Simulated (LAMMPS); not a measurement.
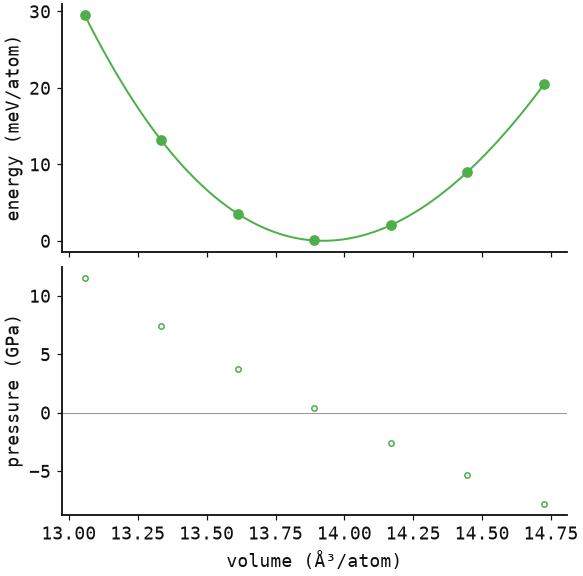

The picture above shows the energy and pressure against volume for V, space group Im-3m (No. 229).

Cell as given: a = 2.623 Å, b = 2.623 Å, c = 2.623 Å, α = 109.47°, β = 109.47°, γ = 109.47°; 1 atom.

How it was computed, with LAMMPS 22 Jul 2025 update 4: interatomic potential or force field; energies at scaled volumes of the given cell, shape and fractions fixed unless a setting frees them, counted from the fit's minimum, third-order Birch-Murnaghan fit.

- method: 2NN MEAM
- potentials: MoCoNiVFeAlCr_2nn.meam

Give the values behind the plot as a table.

| volume (Å³/atom) | energy (meV/atom) | pressure (GPa) |
| --- | --- | --- |
| 13.06 | 29.51 | 11.53 |
| 13.34 | 13.13 | 7.42 |
| 13.61 | 3.53 | 3.72 |
| 13.89 | 0.04 | 0.37 |
| 14.17 | 2.05 | −2.64 |
| 14.45 | 9.02 | −5.35 |
| 14.72 | 20.45 | −7.80 |

Cost: the LAMMPS run behind this took 0.18 s of wall time on one thread of Arm Neoverse V1. The command was `lmp -in in.lammps -log none -nocite`. The host was shared with other jobs, which can slow a run.
